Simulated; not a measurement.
## TaC (Fm-3m): from the cell to its phonons

Wanted: phonon frequencies of TaC (Fm-3m) and what follows from them.

Calculated with an electronic-structure code; DFT PBEsol, scalar-relativistic, plane waves, PAW.

The database entry behind the starting cell differs from later determinations by our own check (0.1 to 0.3 % short, probably kX units), so it need not match the best structure at ambient conditions.

**1. The starting structure**

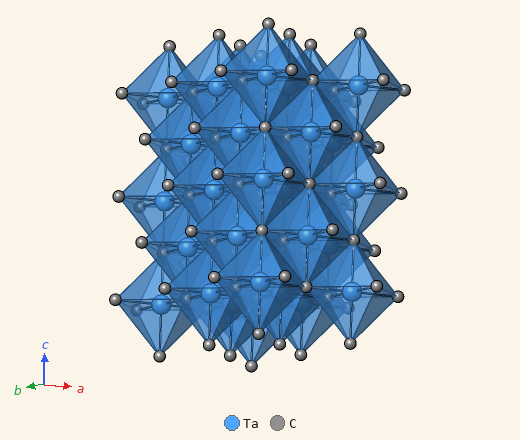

Start, viewed from a free direction; tantalum blue, carbon grey. 1×2×2 cells are drawn. This picture shows the conventional cell, with its axes. Some periodic images of atoms are drawn too.

**2. Relaxation**

The cell and atoms are relaxed, since residual forces and stress would shift the frequencies.

The input, input.yaml:

```yaml
crystal:
  lattice:
    - [0.0, 2.223, 2.223]
    - [2.223, 0.0, 2.223]
    - [2.223, 2.223, 0.0]
  atoms:
    - { symbol: Ta, position: [0.0, 0.0, 0.0] }
    - { symbol: C, position: [0.5, 0.5, 0.5] }
kpoints:
  mp_grid: { grid: [14, 14, 14] }
hamiltonian:
  xc: pbesol
scf:
  occupations: { method: gaussian, width: 0.1 }
output:
  forces: true
  stress: true
  eigenvalues: true
  write_density: true
  write_potential: true
  elf: true
  volumetric_format: npy
relax:
  adjacent_minimum: "off"
  f_tol: 0.005
  max_steps: 80
  cell: { stress_tol: 0.05 }
```

On the command line:

```console
dft run input.yaml --threads 4 --pin off --max-ram 7168MiB --backend cpu --events-out ev --progress --plain --runs-dir out
```

Numbers of over 12 decimals in the logs are rounded to 6 here.

What it wrote:

```text
Engine: dft, aarch64-unknown-linux-gnu
Pseudopotentials: kind: paw
Pseudopotential: Ta, paw, valence charge 13, recommended cutoff 420 eV (normal), Ta.paw
Pseudopotential: C, paw, valence charge 4, recommended cutoff 420 eV (normal), C.paw
Functional definition: PBEsol
  exchange = pbesol_x
  correlation = pbesol_c
Crystal: 2 atoms, lattice volume = 21.971 Å³
Basis set: ecut = 420 eV, 411 PW (Γ), exchange–correlation on 48×48×48 points (8 copies of the dense FFT grid, shifted against one another)
Bands: 13, of which v1, the nominal top of the filled ones, is band 9 counted from 1 (8 counted from 0)
Symmetry: 48 space group operations
Space group: Fm-3m (ITA 225), of the structure as read, at distance tolerance 2.8e-5 Å
k-points: 104 of 2744
Non-local potential: Ta, projectors of the file, l = 0: 3, l = 1: 2, l = 2: 2, l = 3: 1
Non-local potential: C, projectors of the file, l = 0: 2, l = 1: 2, l = 2: 1
PAW form: soft (Blöchl's): semilocal exchange-correlation on the pseudo side does not see the compensation charge
PAW frozen core: Ta, regenerated for the run's functional, and the local potential with it (the file was generated under x = pbe(κ = 0.804, μ = 0.219515), c = pbe(β = 0.066725))
PAW frozen core: C, regenerated for the run's functional, and the local potential with it (the file was generated under x = pbe(κ = 0.804, μ = 0.219515), c = pbe(β = 0.066725))
PAW one-centre angular grid: Ta, 590 points (default); XC on 64 Gauss nodes
PAW one-centre angular grid: C, 110 points (default); XC on 64 Gauss nodes
Initial density: superposition of atomic densities (neutral atoms: chi_scale 0, normalization atom), corrected by the library's trained network
Initial wavefunctions: pseudopotential atomic-orbital guess
Functional: x = pbesol(κ = 0.804, μ = 0.123457), c = pbesol(β = 0.046)
SCF iter   1: F=—  HF=-10054.546556 eV  |F-HF|=—  |Δ(HF+E_count)|=         —  Δρ=9.46e-3  dr2=2.39e-2  ethr=1.77e-3  ⟨swp⟩=5.4  Hψ=7033  notcnv=0
preconditioner: auto → none  [metal: Δε(μ)=0.066 eV  Ē_g=10.336 eV  σ=0.100 eV  W_gap=0.36  n_scr=8 (ndim 8)  ℏωp=23.8 eV  f_vac=0.000  D(μ)=0.81/eV (n_scr^D=8)  sad-step TF]
SCF iter   2: F=—  HF=-10054.543392 eV  |F-HF|=—  |Δ(HF+E_count)|=   3.16e-3  Δρ=6.22e-3  dr2=1.09e-2  ethr=1.41e-4  ⟨swp⟩=1.0  Hψ=2184  notcnv=0
SCF iter   3: F=—  HF=-10054.540832 eV  |F-HF|=—  |Δ(HF+E_count)|=   2.56e-3  Δρ=6.59e-4  dr2=5.06e-5  ethr=6.42e-5  ⟨swp⟩=2.1  Hψ=1671  notcnv=0
SCF iter   4: F=—  HF=-10054.540806 eV  |F-HF|=—  |Δ(HF+E_count)|=   2.63e-5  Δρ=1.44e-4  dr2=2.36e-6  ethr=2.98e-7  ⟨swp⟩=2.5  Hψ=2242  notcnv=0
iter 5 did not close the SCF: its close was put off for the readings that it lacked (scf_convergence_deferred on its scf_iter line)
SCF iter   5: F=-10054.540805 eV  HF=-10054.540805 eV  |F-HF|=3.58e-8  |Δ(HF+E_count)|=   6.06e-7  Δρ=1.73e-5  dr2=4.93e-8  ethr=1.39e-8  ⟨swp⟩=2.3  Hψ=1789  notcnv=0
SCF iter   6: F=-10054.540805 eV  HF=-10054.540805 eV  |F-HF|=2.26e-10  |Δ(HF+E_count)|=   1.23e-8  Δρ=2.54e-6  dr2=4.67e-10  ethr=2.90e-10  ⟨swp⟩=6.9  Hψ=7667  notcnv=0
SCF 1 converged in 6 iterations: F = -10054.540805 eV  dr2 = 4.67e-10
  greatest PAW one-centre occupation: 1.000 electrons in one spin orbital (limit 2), on the Ta atom at site 0 (counted from 0), in its partial waves of l = 0
relax step   1: F+E_penalty+E_count = -10054.54080499 eV  Δ(F+E_penalty+E_count) = +0.000e0 eV  max|allowed force component| = 4.503e-30 eV/Å  Δτ_max = 0.0000 Å  P = -1.413 GPa  Ω = 21.971 Å³  (6 SCF iters, dr2 threshold 1.00e-7 eV, accepted)
Crystal: 2 atoms, lattice volume = 21.828 Å³
Initial density: handed on by an earlier stage of this run
Initial wavefunctions: those handed on with the density
iter 1 solved again at ethr=2.53e-6 eV; its pass at ethr=3.10e-3 eV (dr2=4.31e-4 eV) is discarded
SCF iter   1: F=—  HF=-10054.541441 eV  |F-HF|=—  |Δ(HF+E_count)|=         —  Δρ=1.29e-3  dr2=4.27e-4  ethr=2.53e-6  ⟨swp⟩=2.2  Hψ=8311  notcnv=0
preconditioner: auto → none  [metal: Δε(μ)=0.056 eV  Ē_g=10.439 eV  σ=0.100 eV  W_gap=0.30  n_scr=8 (ndim 8)  ℏωp=23.8 eV  f_vac=0.000  D(μ)=0.89/eV (n_scr^D=8)]
SCF iter   2: F=—  HF=-10054.541347 eV  |F-HF|=—  |Δ(HF+E_count)|=   9.35e-5  Δρ=4.13e-4  dr2=4.76e-5  ethr=2.51e-6  ⟨swp⟩=2.1  Hψ=1602  notcnv=0
SCF iter   3: F=—  HF=-10054.541340 eV  |F-HF|=—  |Δ(HF+E_count)|=   7.56e-6  Δρ=6.77e-5  dr2=9.58e-7  ethr=2.80e-7  ⟨swp⟩=2.0  Hψ=1575  notcnv=0
iter 4 did not close the SCF: its close was put off for the readings that it lacked (scf_convergence_deferred on its scf_iter line)
SCF iter   4: F=-10054.541340 eV  HF=-10054.541340 eV  |F-HF|=8.14e-9  |Δ(HF+E_count)|=   1.39e-7  Δρ=1.12e-5  dr2=1.96e-8  ethr=5.63e-9  ⟨swp⟩=2.1  Hψ=1758  notcnv=0
iter 5 did not close the SCF: its close was put off for the readings that it lacked (scf_convergence_deferred on its scf_iter line)
SCF iter   5: F=-10054.541340 eV  HF=-10054.541340 eV  |F-HF|=3.53e-10  |Δ(HF+E_count)|=   4.93e-9  Δρ=1.65e-6  dr2=5.58e-10  ethr=1.16e-10  ⟨swp⟩=2.2  Hψ=2073  notcnv=0
SCF iter   6: F=-10054.541340 eV  HF=-10054.541340 eV  |F-HF|=2.55e-11  |Δ(HF+E_count)|=  3.27e-11  Δρ=3.78e-7  dr2=2.72e-11  ethr=3.28e-12  ⟨swp⟩=4.5  Hψ=6219  notcnv=0
SCF 2 converged in 6 iterations: F = -10054.541340 eV  dr2 = 2.72e-11
relax step   2: F+E_penalty+E_count = -10054.54133970 eV  Δ(F+E_penalty+E_count) = -5.347e-4 eV  max|allowed force component| = 4.536e-30 eV/Å  Δτ_max = 0.0000 Å  P = +0.831 GPa  Ω = 21.828 Å³  energy of the carried Pulay correction = +2.704e-4 eV  (6 SCF iters, dr2 threshold 2.00e-7 eV, accepted)
Crystal: 2 atoms, lattice volume = 21.881 Å³
iter 1 solved again at ethr=3.50e-7 eV; its pass at ethr=3.10e-3 eV (dr2=5.95e-5 eV) is discarded
SCF iter   1: F=—  HF=-10054.541389 eV  |F-HF|=—  |Δ(HF+E_count)|=         —  Δρ=4.77e-4  dr2=5.88e-5  ethr=3.50e-7  ⟨swp⟩=2.3  Hψ=8338  notcnv=0
preconditioner: auto → none  [metal: Δε(μ)=0.060 eV  Ē_g=10.411 eV  σ=0.100 eV  W_gap=0.32  n_scr=8 (ndim 8)  ℏωp=23.8 eV  f_vac=0.000  D(μ)=0.88/eV (n_scr^D=8)]
SCF iter   2: F=—  HF=-10054.541377 eV  |F-HF|=—  |Δ(HF+E_count)|=   1.26e-5  Δρ=1.53e-4  dr2=6.51e-6  ethr=3.46e-7  ⟨swp⟩=2.1  Hψ=1593  notcnv=0
iter 3 did not close the SCF: its close was put off for the readings that it lacked (scf_convergence_deferred on its scf_iter line)
SCF iter   3: F=-10054.541375 eV  HF=-10054.541375 eV  |F-HF|=7.52e-8  |Δ(HF+E_count)|=   1.63e-6  Δρ=2.52e-5  dr2=1.34e-7  ethr=3.83e-8  ⟨swp⟩=2.0  Hψ=1573  notcnv=0
iter 4 did not close the SCF: its close was put off for the readings that it lacked (scf_convergence_deferred on its scf_iter line)
SCF iter   4: F=-10054.541375 eV  HF=-10054.541375 eV  |F-HF|=1.08e-9  |Δ(HF+E_count)|=   1.94e-8  Δρ=4.14e-6  dr2=2.68e-9  ethr=7.90e-10  ⟨swp⟩=2.1  Hψ=1748  notcnv=0
iter 5 did not close the SCF: its close was put off for the readings that it lacked (scf_convergence_deferred on its scf_iter line)
SCF iter   5: F=-10054.541375 eV  HF=-10054.541375 eV  |F-HF|=3.82e-11  |Δ(HF+E_count)|=  5.62e-10  Δρ=5.86e-7  dr2=7.21e-11  ethr=1.58e-11  ⟨swp⟩=2.2  Hψ=2066  notcnv=0
SCF iter   6: F=-10054.541375 eV  HF=-10054.541375 eV  |F-HF|=5.46e-12  |Δ(HF+E_count)|=  3.64e-12  Δρ=1.38e-7  dr2=3.65e-12  ethr=1.00e-12  ⟨swp⟩=4.5  Hψ=5798  notcnv=0
SCF 3 converged in 6 iterations: F = -10054.541375 eV  dr2 = 3.65e-12
relax step   3: F+E_penalty+E_count = -10054.54137494 eV  Δ(F+E_penalty+E_count) = -3.525e-5 eV  max|allowed force component| = 1.118e-29 eV/Å  Δτ_max = 0.0000 Å  P = -0.005 GPa  Ω = 21.881 Å³  energy of the carried Pulay correction = +1.705e-4 eV  (6 SCF iters, dr2 threshold 2.00e-7 eV, accepted)
Initial wavefunctions: pseudopotential atomic-orbital guess (no wavefunctions were taken with the density)
iter 1 solved again at ethr=6.18e-8 eV; its pass at ethr=3.10e-3 eV (dr2=1.05e-5 eV) is discarded
SCF iter   1: F=—  HF=-10054.541238 eV  |F-HF|=—  |Δ(HF+E_count)|=         —  Δρ=1.41e-5  dr2=8.57e-9  ethr=6.18e-8  ⟨swp⟩=3.2  Hψ=10739  notcnv=0
preconditioner: auto → none  [metal: Δε(μ)=0.059 eV  Ē_g=10.413 eV  σ=0.100 eV  W_gap=0.31  n_scr=8 (ndim 8)  ℏωp=23.8 eV  f_vac=0.000  D(μ)=0.88/eV (n_scr^D=8)]
SCF iter   2: F=—  HF=-10054.541238 eV  |F-HF|=—  |Δ(HF+E_count)|=   8.37e-8  Δρ=6.83e-6  dr2=1.28e-9  ethr=5.04e-11  ⟨swp⟩=2.2  Hψ=2079  notcnv=0
SCF iter   3: F=—  HF=-10054.541238 eV  |F-HF|=—  |Δ(HF+E_count)|=   1.51e-9  Δρ=1.14e-6  dr2=3.55e-11  ethr=7.55e-12  ⟨swp⟩=2.0  Hψ=1897  notcnv=0
iter 4 did not close the SCF: its close was put off for the readings that it lacked (scf_convergence_deferred on its scf_iter line)
SCF iter   4: F=-10054.541238 eV  HF=-10054.541238 eV  |F-HF|=1.82e-12  |Δ(HF+E_count)|=  5.82e-11  Δρ=9.21e-8  dr2=6.85e-13  ethr=1.00e-12  ⟨swp⟩=1.0  Hψ=1352  notcnv=0
iter 5 did not close the SCF: its close was put off for the readings that it lacked (scf_convergence_deferred on its scf_iter line)
SCF iter   5: F=-10054.541238 eV  HF=-10054.541238 eV  |F-HF|=3.64e-12  |Δ(HF+E_count)|=  3.64e-12  Δρ=1.38e-8  dr2=3.72e-14  ethr=1.00e-12  ⟨swp⟩=1.0  Hψ=1352  notcnv=0
iter 6 did not close the SCF: its close was put off for the readings that it lacked (scf_convergence_deferred on its scf_iter line)
SCF iter   6: F=-10054.541238 eV  HF=-10054.541238 eV  |F-HF|=3.64e-12  |Δ(HF+E_count)|=  3.64e-12  Δρ=1.94e-9  dr2=9.60e-16  ethr=1.00e-12  ⟨swp⟩=1.0  Hψ=1352  notcnv=0
iter 7 did not close the SCF: its close was put off for the readings that it lacked (scf_convergence_deferred on its scf_iter line)
SCF iter   7: F=-10054.541238 eV  HF=-10054.541238 eV  |F-HF|=7.28e-12  |Δ(HF+E_count)|=  3.64e-12  Δρ=5.05e-10  dr2=5.83e-17  ethr=1.00e-12  ⟨swp⟩=1.0  Hψ=1352  notcnv=0
SCF iter   8: F=-10054.541238 eV  HF=-10054.541238 eV  |F-HF|=1.82e-12  |Δ(HF+E_count)|=  1.82e-12  Δρ=8.77e-11  dr2=1.81e-18  ethr=1.00e-12  ⟨swp⟩=2.0  Hψ=3388  notcnv=0
SCF 4 converged in 8 iterations: F = -10054.541238 eV  dr2 = 1.81e-18
relax step   4: F+E_penalty+E_count = -10054.54123795 eV  Δ(F+E_penalty+E_count) = +1.370e-4 eV  max|allowed force component| = 1.078e-29 eV/Å  Δτ_max = 0.0000 Å  P = -0.015 GPa  Ω = 21.881 Å³  stress off target by 1.47e-2 GPa  SCF on the basis re-selected at this cell (its energy is not comparable with the rows above)  (8 SCF iters)
basis re-selected at this cell: Δ(F+E_penalty+E_count) = +1.370e-4 eV, ΔP = -0.009 GPa vs the last step (what re-selecting the basis moved, of the pressure what is left beyond the Pulay correction that the steps carried, after the strain that the cell walked since its last selection, with what the two solves' SCF thresholds leave and, on support functions, any second-order correction that the steps lacked; it is no m [...]
SCF converged after 8 iterations
Free energy (F): -10054.541238 eV
Harris-Foulkes:  -10054.541238 eV  (|F-HF|=1.82e-12)
Internal energy: -10054.536838 eV  (E = F + TS)
E sigma→0 (E₀):  -10054.539038 eV
Entropy (-TS):   -0.004400 eV (-2.200 meV/atom)
Fermi energy:    20.158502 eV
--- Per-component energies (eV) ---
  E_band       = -62.618372
  E_kinetic    = 457.417146
  E_local      = -548.584426  (includes V_loc(G=0)·N_el)
  E_nonlocal   = 43.881438
  E_hartree    = 186.293176
  E_xc         = -266.507034
  E_vxc        = -265.514581  (∫ρ·V_xc dr)
  E_paw        = -8368.043906  (= ΣΔE_a)
  E_vpaw       = -122.404434  (= ΣTr[D̂ρ^β])
  E_aug_tail   = 0.000131  (compensation charges beyond the density's cutoff)
  E_ewald      = -1559.228111
  E_core_change = 0.234747  (= ΣΔE_core)
  E_smearing   = -0.004400  (= −TS)
  E_closure    = 0.000000  (closes the sum)
  Σ components = -10054.541238   (vs F -10054.541238, Δ=0.00e0)
--- Forces (eV/Å), atoms counted from 1 ---
  atom   1  Ta    -0.00000000     0.00000000    -0.00000000
  atom   2  C      0.00000000    -0.00000000     0.00000000
  max |Σ_I F_I| component: 9.99e-30 eV/Å
--- Stress (GPa, compression-positive) ---
       -0.014687      -0.000000      -0.000000
       -0.000000      -0.014687       0.000000
       -0.000000      -0.000000      -0.014687
  P = ⅓ Tr σ = -0.0147 GPa (-0.147 kbar)
--- Band table (eV; the first three rows and the last of 104) ---
  k-point 0: bands = [... 5 lower, 18.7157, 18.7157, 18.7157, 19.6203, 19.6203, 19.6203, 20.7488, 20.7488]
  k-point 1: bands = [... 5 lower, 17.9861, 18.3696, 18.3696, 19.2210, 19.2210, 20.0441, 21.7835, 21.7835]
  k-point 2: bands = [... 5 lower, 16.7700, 17.3381, 17.3381, 19.5094, 19.5094, 20.4977, 23.3765, 23.3765]
  k-point 103: bands = [... 5 lower, 14.8953, 15.0457, 15.1026, 21.0421, 22.3763, 24.2770, 25.0516, 26.6722]
--- Relaxed structure (3 steps of the walk, 3 accepted, 1 SCFs on fresh bases) ---
  F+E_penalty+E_count = -10054.54123795 eV   max|allowed force component| = 1.078e-29 eV/Å   (the final SCF, on the basis selected at the relaxed cell)
  cell:  # Å, volume = 21.8810 Å³
    - [0, 2.219963, 2.219963]
    - [2.219963, 0, 2.219963]
    - [2.219963, 2.219963, 0]
  atoms:
    - { symbol: Ta, position: [0, 0, 0] }
    - { symbol: C, position: [0.500000, 0.500000, 0.500000] }
```

It took 2.5 s on 4 threads of Arm Neoverse V2, shared host; peak memory 0.33 GiB.

The steps of the relaxation:

```
step  energy less that of the first step (eV)  largest force component (eV/Å)  pressure (GPa)  volume (Å³)
   1                                   0.0000                          0.0000           -1.41        21.97
   2                                  -0.0005                          0.0000            0.83        21.83
   3                                  -0.0006                          0.0000           -0.01        21.88
  4*                                  -0.0004                          0.0000           -0.01        21.88
```

Relaxation steps marked * repeat the geometry before them on a plane-wave basis chosen anew for their cell, so energy and pressure can jump there.

The run keeps the 48 symmetry operations that it works with, so distortions that break them were not tested.

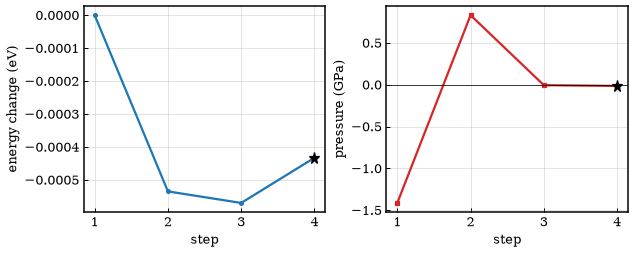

Energy and pressure along the relaxation. Stars mark steps on a basis chosen anew.

| conventional cell, symmetrised | before | after | change |
| --- | --- | --- | --- |
| a (Å) | 4.446 | 4.440 | -0.1 % |
| b (Å) | 4.446 | 4.440 | -0.1 % |
| c (Å) | 4.446 | 4.440 | -0.1 % |
| volume (Å³/atom) | 10.99 | 10.94 | -0.4 % |

The relaxed structure:

```cif
data_structure
_symmetry_space_group_name_H-M 'P 1'
_symmetry_Int_Tables_number 1
_cell_length_a 3.1395
_cell_length_b 3.1395
_cell_length_c 3.1395
_cell_angle_alpha 60.000
_cell_angle_beta 60.000
_cell_angle_gamma 60.000
_cell_volume 21.88
loop_
_atom_site_label
_atom_site_type_symbol
_atom_site_fract_x
_atom_site_fract_y
_atom_site_fract_z
_atom_site_occupancy
Ta1 Ta 0.00000 0.00000 0.00000 1
C2 C 0.50000 0.50000 0.50000 1
```

Numbers from this step:

* pressure: -0.01469 GPa
* volume per atom: 10.94 Å³
* gap on the k-mesh: 0 eV

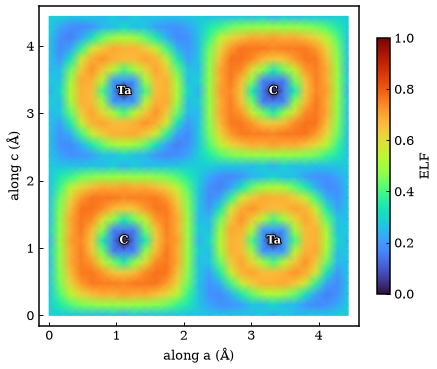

ELF in the ac plane of the conventional cell at fractional y = 0.000, with atoms of Ta and C within 0.2 Å of it. It is the smooth field of the valence electrons, not physical close to the nuclei. The map starts off the cell's origin, so that atoms lie inside it.

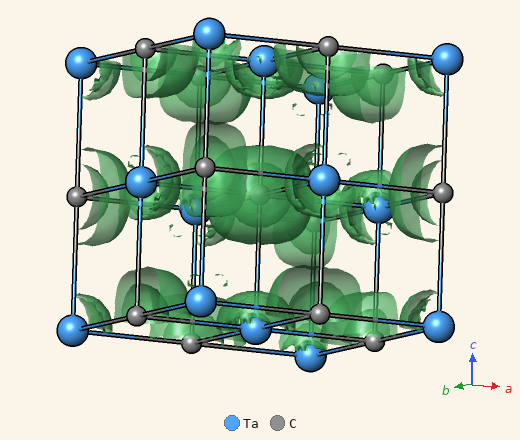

Surface of ELF = 0.7.

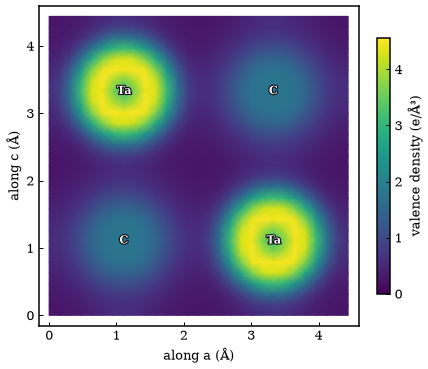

Valence density in the ac plane of the conventional cell at fractional y = 0.000, with atoms of Ta and C within 0.2 Å of it. It is the smooth field of the valence electrons, not physical close to the nuclei. The map starts off the cell's origin, so that atoms lie inside it.

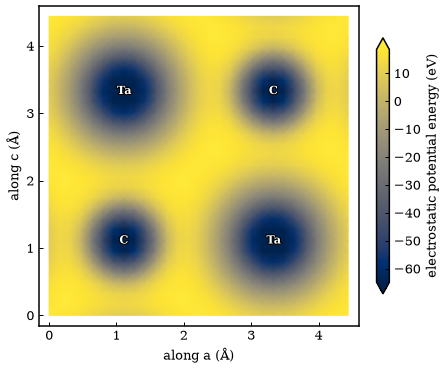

Electrostatic potential energy in the ac plane of the conventional cell at fractional y = 0.000, with atoms of Ta and C within 0.2 Å of it. With pseudopotentials it is smooth inside the atoms' cores, unlike the true potential. The map starts off the cell's origin, so that atoms lie inside it.

In this step the volume went from 10.99 to 10.94 Å³/atom.

**3. Relaxing to small forces for the phonons**

Phonons need a cell at rest on their own settings, so the relaxation is repeated with tight tolerances on forces and stress on the k mesh and occupations of the first response run.

The input, input.yaml:

```yaml
crystal:
  lattice:
    - [0.0, 2.2199631269, 2.2199631269]
    - [2.2199631269, 0.0, 2.2199631269]
    - [2.2199631269, 2.2199631269, 0.0]
  atoms:
    - { symbol: Ta, position: [0.0, 0.0, 0.0] }
    - { symbol: C, position: [0.5, 0.5, 0.5] }
kpoints:
  mp_grid: { grid: [16, 16, 16] }
hamiltonian:
  xc: pbesol
scf:
  occupations: { method: methfessel_paxton, width: 0.15 }
output:
  forces: true
  stress: true
  eigenvalues: true
relax:
  adjacent_minimum: "off"
  f_tol: 0.001
  max_steps: 60
  cell: { stress_tol: 0.01 }
```

What it wrote:

```text
[...]
Crystal: 2 atoms, lattice volume = 21.881 Å³
Basis set: ecut = 420 eV, 411 PW (Γ), exchange–correlation on 48×48×48 points (8 copies of the dense FFT grid, shifted against one another)
Bands: 13, of which v1, the nominal top of the filled ones, is band 9 counted from 1 (8 counted from 0)
Symmetry: 48 space group operations
[...]
k-points: 145 of 4096
[...]
k-point 144: bands = [... 5 lower, 14.7583, 15.0638, 15.0638, 21.7275, 21.7275, 24.2756, 25.1317, 26.6266]
--- Relaxed structure (3 steps of the walk, 3 accepted, 1 SCFs on fresh bases) ---
[...]
cell:  # Å, volume = 21.8762 Å³
    - [0, 2.219802, 2.219802]
    - [2.219802, 0, 2.219802]
    - [2.219802, 2.219802, 0]
  atoms:
    - { symbol: Ta, position: [0, 0, 0] }
    - { symbol: C, position: [0.500000, 0.500000, 0.500000] }
[key lines of the parts left out:]
SCF converged after 4 iterations
Free energy (F): -10054.547846 eV
Fermi energy:    20.046333 eV
P = ⅓ Tr σ = -0.0000 GPa (-0.000 kbar)
```

It took 2.7 s on 4 threads; peak memory 0.34 GiB; 9.2 s of CPU time.

Little changed from the start: no atom moved by 0.005 Å and no cell edge by 0.1 %.

This step gave:

```yaml
pressure: -4.60e-5 GPa
```

The forces vanish by symmetry and the pressure is 0.000 GPa, within the tolerances set. The cell now holds 10.94 Å³/atom.

[end of part 1 of 2]

[Logs are printed without paths, hosts, clocks, repeated set-up lines and the standing remarks that a program may print on its own settings, such as how far it seeks lower states.]

[Hosts, paths, dates, database ids (printed as entryN), source tags and the programs' standing remarks are cut or masked in the printed files.]
